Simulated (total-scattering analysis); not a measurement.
# Liquid Au: a peak for each shell of neighbours

The sample is liquid Au at 1620 K, 900 atoms in a periodic box. The method: classical molecular dynamics, EAM universal-3 functions (Foiles, Baskes and Daw, Phys. Rev. B 33, 7983 (1986)). The density is 17.06 g/cm³. All curves are averages over 8.4 ps. How it was made: 900 atoms placed at random at 17.3 g/cm³, melted at 1800 K for 8 ps, cooled at 200 K/ps.

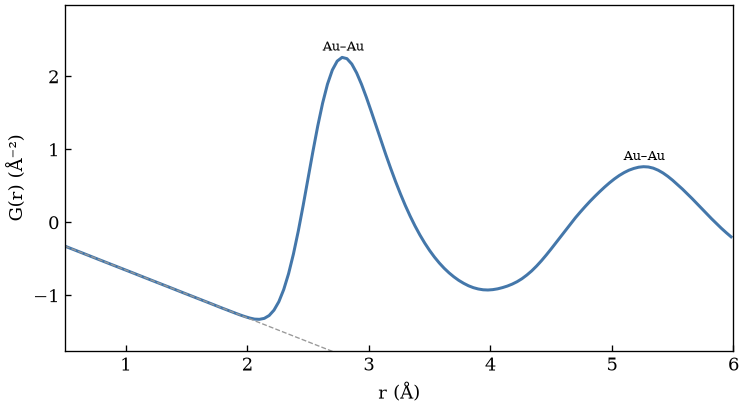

The first peak marks the nearest neighbours, whose g(r) is highest at 2.77 Å; up to the first minimum of g(r), at 3.94 Å, there are 12.8 of them. g(r) is still 0.6 there, so the count depends on where the shell is taken to end. Further peaks are lower, because the order fades with distance. The dashed line is −4πρ₀r, with 0.0522 atoms per Å³; G(r) runs along it at small r, where there are no pairs. The curve includes the broadening of a measurement up to Q = 22 Å⁻¹ with a Lorch window.

Values given without a source come from calculations.

Measured cost: 12 s on 1 thread of Arm Neoverse V1, shared host (LAMMPS, dynamics of 12060 steps in all, Au, 900 atoms).
